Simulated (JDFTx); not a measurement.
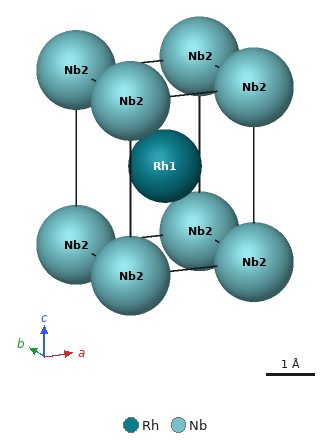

**Figure 1.** The structure (spheres-only view of the cell of the calculation, seen slightly off an axis; atoms are numbered from 1 in the order of the input). An atom can appear more than once, as a periodic image.

# NbRh: wannier calculation

The run: wannier calculation of NbRh (P4/mmm, 2 atoms in the cell). Method and program: Kohn-Sham DFT of a periodic cell, PBEsol with D3, DFT+U, PseudoDojo-SR-LDA-0.4.1-stringent, no spin polarisation (JDFTx 1.7.0 (patched build)).

The structure derives from an entry of the Crystallography Open Database.

## The input
```
lattice \
    5.3706016462     0.0000000000     0.0000000000 \
    0.0000000000     5.3706016462     0.0000000000 \
    0.0000000000     0.0000000000     7.1979668087
coords-type Lattice
ion Rh     0.5000000000     0.5000000000     0.5000000000 1
ion Nb     0.0000000000     0.0000000000     0.0000000000 1

ion-species pseudo/Rh.upf
ion-species pseudo/Nb.upf
elec-cutoff 44 352
elec-ex-corr gga-PBEsol
van-der-waals D3
kpoint-folding 4 4 4
elec-smearing Fermi 0.0018374661
elec-n-bands 41
add-U Nb d 0.183747 Rh d 0.036749
forces-output-coords Cartesian

wannier-initial-state run.$VAR
wannier-dump-name wannier.$VAR
wannier localizationMeasure FiniteDifference addAtomicOrbitals yes ignorePtillGroup 12 projectionThresholds 0.05 0.95 saveWfnsRealSpace no
wannier-minimize nIterations 1000 energyDiffThreshold 1e-6
```

Run as:
```bash
wannier -c 1 -i wannier.in -o wannier.out
```

## Output
```
*************** JDFTx 1.7.0 (patched build) ***************

Input parsed successfully to the following command list (including defaults):
[... the input with its defaults ...]

---------- Setting up symmetries ----------

Found 16 point-group symmetries of the bravais lattice
Found 16 space-group symmetries with basis
Applied RMS atom displacement 0 bohrs to make symmetries exact.

---------- Initializing the Grid ----------
R =
[       5.3706            0            0  ]
[            0       5.3706            0  ]
[            0            0      7.19797  ]
unit cell volume = 207.614
G =
[    1.16992          0          0  ]
[          0    1.16992          0  ]
[          0          0   0.872911  ]
Minimum fftbox size, Smin = [  48  48  64  ]
Chosen fftbox size, S = [  48  48  64  ]

---------- Initializing tighter grid for wavefunction operations ----------
R =
[       5.3706            0            0  ]
[            0       5.3706            0  ]
[            0            0      7.19797  ]
unit cell volume = 207.614
G =
[    1.16992          0          0  ]
[          0    1.16992          0  ]
[          0          0   0.872911  ]
Minimum fftbox size, Smin = [  36  36  44  ]
Chosen fftbox size, S = [  36  36  48  ]

---------- Exchange Correlation functional ----------
Initalized PBEsol GGA exchange.
Initalized PBEsol GGA correlation.

---------- Setting up pseudopotentials ----------
Width of ionic core gaussian charges (only for fluid interactions / plotting) set to 0

Reading pseudopotential file 'pseudo/Rh.upf':
  'Rh' pseudopotential, 'SLA  PW   NOGX NOGC' functional
  WARNING: this pseudopotential is for another kind of functional than that of the calculation, 'gga-PBEsol'.
  Generated using ONCVPSP code by D. R. Hamann
  17 valence electrons, 4 orbitals, 6 projectors, 1001 radial grid points, with lMax = 2
    4S    l: 0   occupation:  2.0   eigenvalue: -3.033772
    4P    l: 1   occupation:  6.0   eigenvalue: -1.857024
    4D    l: 2   occupation:  8.0   eigenvalue: -0.225862
    5S    l: 0   occupation:  1.0   eigenvalue: -0.168515
  Core radius for overlap checks: 1.34 bohrs.

Reading pseudopotential file 'pseudo/Nb.upf':
  'Nb' pseudopotential, 'SLA  PW   NOGX NOGC' functional
  WARNING: this pseudopotential is for another kind of functional than that of the calculation, 'gga-PBEsol'.
  Generated using ONCVPSP code by D. R. Hamann
  13 valence electrons, 4 orbitals, 6 projectors, 1001 radial grid points, with lMax = 2
    4S    l: 0   occupation:  2.0   eigenvalue: -2.148500
    4P    l: 1   occupation:  6.0   eigenvalue: -1.271948
    4D    l: 2   occupation:  4.0   eigenvalue: -0.117876
    5S    l: 0   occupation:  1.0   eigenvalue: -0.154161
  Core radius for overlap checks: 1.37 bohrs.

Initialized 2 species with 2 total atoms.

Folded 1 k-points by 4x4x4 to 64 k-points.

---------- Setting up k-points, bands, fillings ----------
Reduced to 18 k-points under symmetry.
Computing the number of bands and number of electrons
Reading initial fillings from 'run.fillings'.
nElectrons:  30.000000   nBands: 41   nStates: 18

----- Setting up reduced wavefunction bases (one per k-point) -----
average nbasis = 2893.203 , ideal nbasis = 2894.201

Initializing DFT-D3 calculator:
	Parameters set for gga-PBEsol functional
	s6:  1.000  s_r6:  1.345
	s8:  0.612  s_r8:  1.000
	Per-atom parameters loaded for:
	Rh:  sqrtQ[a0]:  5.657  Rcov[a0]:  2.135  CN: [ 0.00 1.90 2.97 ]
	Nb:  sqrtQ[a0]:  6.587  Rcov[a0]:  2.494  CN: [ 0.00 1.95 2.92 ]

---------- Setting up ewald sum ----------
Optimum gaussian width for ewald sums = 2.104539 bohr.
Real space sum over 1089 unit cells with max indices [  5  5  4  ]
Reciprocal space sum over 1815 terms with max indices [  5  5  7  ]

Computing DFT-D3 correction:
# coordination-number Rh 10.752
# coordination-number Nb 12.711
# diagonal-C6 Rh 244.66
# diagonal-C6 Nb 428.90
EvdW_6 =   -0.012515
EvdW_8 =   -0.021864

---------- Allocating electronic variables ----------
Reading eigenvalues from 'run.eigenvals'.
Initializing wave functions:  reading from 'run.wfns'

----- Initializing Supercell corresponding to k-point mesh -----
Lattice vector linear combinations in supercell:
[   4   0   0  ]
[   0   4   0  ]
[   0   0   4  ]
Supercell lattice vectors:
[  21.4824  0  0  ]
[  0  21.4824  0  ]
[  0  0  28.7919  ]

---------- Initializing Wannier Function solver ----------

Adding atomic orbitals as trial orbitals (ignoring semicore orbitals):
  Added 6 orbitals each for 1 Rh atoms.
  Added 6 orbitals each for 1 Nb atoms.
  Ignored 2 semicore bands overall.
  Ignored 6 outer-p bands overall.

---------- Initializing supercell grid for Wannier functions ----------
Setting up finite difference formula on k-mesh ... found a 6 neighbour formula.
nbasis = 4065 for k = [   0.000   0.000   0.000  ]

Computing initial overlaps ... done.
WannierMinimize: Iter:   0  Omega:  7.217425377965453e+01  |grad|_K:  3.524e+00
WannierMinimize: Iter:   1  Omega:  6.522909795014907e+01  |grad|_K:  2.018e+00  alpha:  1.000e+00  linmin: -1.798e-01
WannierMinimize: Iter:   2  Omega:  6.409682340046172e+01  |grad|_K:  2.122e+00  alpha:  1.000e+00  linmin:  3.711e-01
WannierMinimize: Iter:   3  Omega:  6.338255249924740e+01  |grad|_K:  7.092e-01  alpha:  1.000e+00  linmin: -1.476e-01
WannierMinimize: Iter:   4  Omega:  6.326182011126280e+01  |grad|_K:  4.363e-01  alpha:  1.000e+00  linmin: -7.215e-01
WannierMinimize: Iter:   5  Omega:  6.314712811099052e+01  |grad|_K:  2.690e-01  alpha:  1.000e+00  linmin: -2.045e-01
WannierMinimize: Iter:   6  Omega:  6.312399711299783e+01  |grad|_K:  4.268e-01  alpha:  1.000e+00  linmin:  2.158e-01
WannierMinimize: Iter:   7  Omega:  6.309879112135630e+01  |grad|_K:  1.482e-01  alpha:  1.000e+00  linmin: -6.146e-01
WannierMinimize: Iter:   8  Omega:  6.309143692428867e+01  |grad|_K:  1.027e-01  alpha:  1.000e+00  linmin: -4.839e-01
WannierMinimize: Iter:   9  Omega:  6.308517965956167e+01  |grad|_K:  1.027e-01  alpha:  1.000e+00  linmin: -3.150e-01
[... 24 further cycles ...]
WannierMinimize: Iter:  34  Omega:  6.298326712301252e+01  |grad|_K:  2.856e-03  alpha:  1.000e+00  linmin: -2.022e-01
WannierMinimize: Iter:  35  Omega:  6.298326171192068e+01  |grad|_K:  4.764e-03  alpha:  1.000e+00  linmin: -7.219e-02
WannierMinimize: Iter:  36  Omega:  6.298325343509250e+01  |grad|_K:  4.877e-03  alpha:  1.000e+00  linmin: -4.853e-02
WannierMinimize: Iter:  37  Omega:  6.298324322635627e+01  |grad|_K:  4.167e-03  alpha:  1.000e+00  linmin: -9.891e-02
WannierMinimize: Iter:  38  Omega:  6.298323273743431e+01  |grad|_K:  5.571e-03  alpha:  1.000e+00  linmin:  1.772e-02
WannierMinimize: Iter:  39  Omega:  6.298322598900746e+01  |grad|_K:  3.384e-03  alpha:  1.000e+00  linmin: -5.774e-02
WannierMinimize: Iter:  40  Omega:  6.298322334933780e+01  |grad|_K:  2.231e-03  alpha:  1.000e+00  linmin: -4.254e-01
WannierMinimize: Iter:  41  Omega:  6.298322164340318e+01  |grad|_K:  2.435e-03  alpha:  1.000e+00  linmin:  9.063e-02
WannierMinimize: Iter:  42  Omega:  6.298322104140981e+01  |grad|_K:  1.722e-03  alpha:  1.000e+00  linmin:  1.510e-01
WannierMinimize: Iter:  43  Omega:  6.298322073983122e+01  |grad|_K:  5.586e-04  alpha:  1.000e+00  linmin: -3.356e-01
WannierMinimize: Converged (|Delta Omega|<1.000000e-06 for 2 iters).

Optimum spread:
	Omega:  6.298322073983122e+01
	OmegaI: 5.835598017338986e+01

Centers in lattice coords:
	[ 0.5 0.5 0.5 ] spread: 10.4704 bohr^2
	[ 0.5 0.5 0.5 ] spread: 3.11313 bohr^2
	[ 0.5 0.5 0.5 ] spread: 3.12249 bohr^2
	[ 0.5 0.5 0.5 ] spread: 3.22518 bohr^2
	[ 0.5 0.5 0.5 ] spread: 3.12249 bohr^2
	[ 0.5 0.5 0.5 ] spread: 3.26672 bohr^2
	[ -5.91973e-11 -4.01542e-10 1.23076e-11 ] spread: 10.9931 bohr^2
	[ 1.09498e-10 8.05836e-11 1.59822e-12 ] spread: 5.10335 bohr^2
	[ -8.6771e-11 9.82768e-11 1.27936e-10 ] spread: 5.00281 bohr^2
	[ -3.5375e-11 -2.1092e-10 -4.86034e-12 ] spread: 6.06303 bohr^2
	[ -3.20597e-11 2.41062e-11 -6.00571e-11 ] spread: 5.00281 bohr^2
	[ -3.55079e-11 6.50672e-12 4.50668e-12 ] spread: 4.49771 bohr^2
Dumping 'wannier.mlwfH' ... done. Relative discarded imaginary part: 3.369043e-07
Done!
```

## Results in brief

| quantity | value |
| --- | --- |
| outcome | converged |
| space group (tolerance 0.01 Å) | P4/mmm (123) |
| hardware | 1 thread of Arm Neoverse V1, 24 GiB of memory available, shared host |
| wall time | 2.2 s |
| peak memory | 0.08 GiB |

## Remarks

Notes on the run: WARNING: this pseudopotential is for another kind of functional than that of the calculation, 'gga-PBEsol'. Points of doubt noted for this run: coarse mesh; may be a local minimum. The k-point mesh is coarse for a cell of this size, so the results may not be converged.
